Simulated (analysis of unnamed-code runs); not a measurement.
# A hopping polaron: hole on O in Li₂O

In Li₂O (Fm3̄m) one electron was removed, and the hole traps itself on an O atom with the lattice distorted round it. The picture follows the energy (PBEsol+U, 81 atoms) while all atoms move in a straight line from the structure with the hole on one atom to that with it on another, 3.2 Å away, keeping the lowest state found at each point.

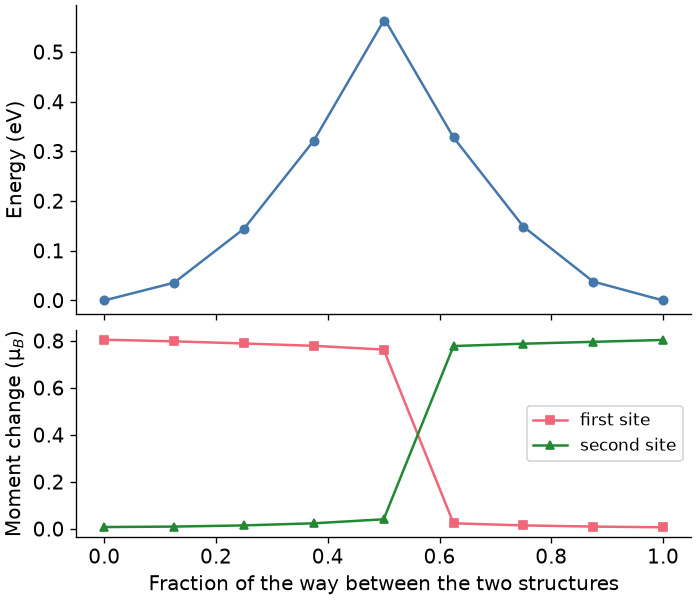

The energy rises to about 0.57 eV, where the state with the hole on the first atom crosses that with it on the second, 0.50 of the way along, and both ends are alike. At the start the hole sits on the first O atom, whose moment differs from that in the host by 0.81 μB; at the end it sits on the second. The straight line between the structures isn't the lowest path, and only a few of its points were run, so this is a rough figure for the barrier. Both the trapping and the barrier depend on the U that was chosen.

Values given without a source come from calculations.

Wall times in the study that this comes from, which may hold more runs than are used here (Li2O, 81 atoms, k-mesh 1×1×1, cutoff 420 eV), all on 8 threads of Arm Neoverse V2, shared host:

| run | level | charge | runs | wall time |
| --- | --- | --- | --- | --- |
| relaxation of atoms | PBEsol+U | 0 | 1 | 8.5 s |
| relaxation of atoms | PBEsol+U, spin-polarised | +1 | 2 | 38 to 63 s each |
| SCF, from a saved state | PBEsol+U, spin-polarised | +1 | 10 | 9.9 to 14 s each |
| SCF | PBEsol+U, spin-polarised | +1 | 1 | 8.9 s |

Each time is that of one step. Some steps read the files of earlier runs, which need not all be listed here.
